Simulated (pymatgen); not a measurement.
# Powder pattern of EuPd₂

EuPd₂ is cubic, space group Fd3̄m (No. 227). The neutron powder pattern was calculated from the crystal structure from 10° to 80° for neutrons of 1.622 Å (kinematic theory, the nuclei alone scatter, the atoms at rest). Lines under 0.5 % of the strongest are left out. Each line is drawn as a peak 0.28° wide.

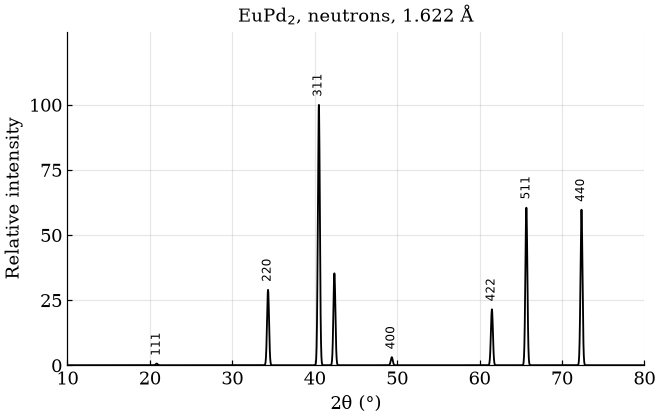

## Exercises

1. What d belongs to the highest line, at 2θ = 40.50°?
2. The line at 34.34° is (220). How long is the edge of the cubic cell?
3. Where would the line at 34.34° stand with neutrons of 1.8 Å?

## Answers

1. d = λ / (2 sin θ) = 1.6220 / (2 × sin 20.250°) = 2.343 Å; the planes are (311).
2. a = d√8 = 2.748 × 2.828 = 7.77 Å.
3. The spacing stays at 2.748 Å, so sin θ = 1.8 / (2 × 2.748) = 0.3275 and 2θ = 38.2°.

Cost of the run (pymatgen, neutron powder pattern, EuPd2): 1.5 s of wall time on 1 thread of Arm Neoverse V1, shared host.
